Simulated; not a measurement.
# H interstitial in Al₂O₃: how the atoms around it move

An H interstitial in Al₂O₃, a crystal with space group R3̄c: charge state −1, in a supercell of 81 atoms. The atoms were relaxed with PBEsol.

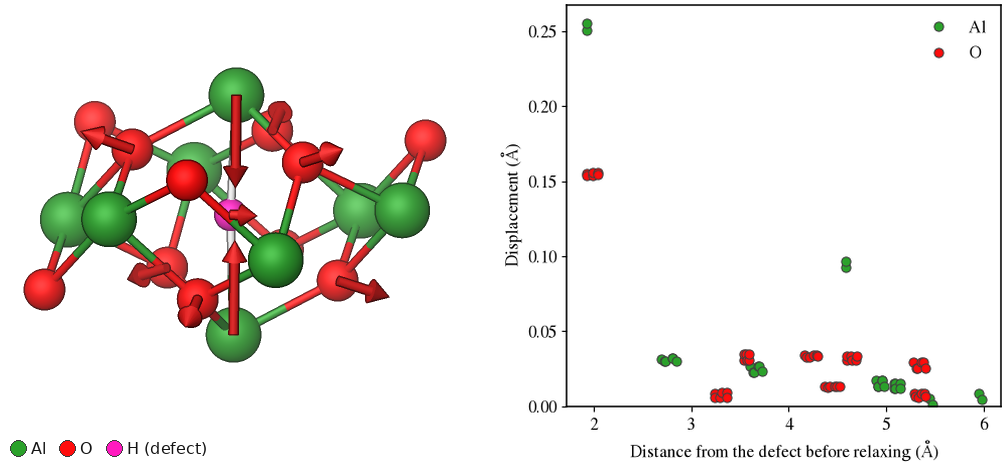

Left: the surroundings of the defect before relaxing, with arrows 6 times as long as the displacements. Right: how far each other atom moves.

The nearest neighbours of the H atom are two Al and six O. Some of them move toward it and others away: Al from 1.93 Å to 1.67 Å; O from 1.93–2.04 Å to 2.13 Å. The largest displacement of another atom is 0.26 Å; beyond 4.8 Å, half the shortest distance between a defect and its periodic image, no atom moves by more than 0.03 Å.

Run time: 83 s on 2 threads of Arm Neoverse V2, shared host (relaxation of atoms, PBEsol, Al32HO48, 81 atoms, charge -1, k-mesh 1×1×1, cutoff 420 eV).
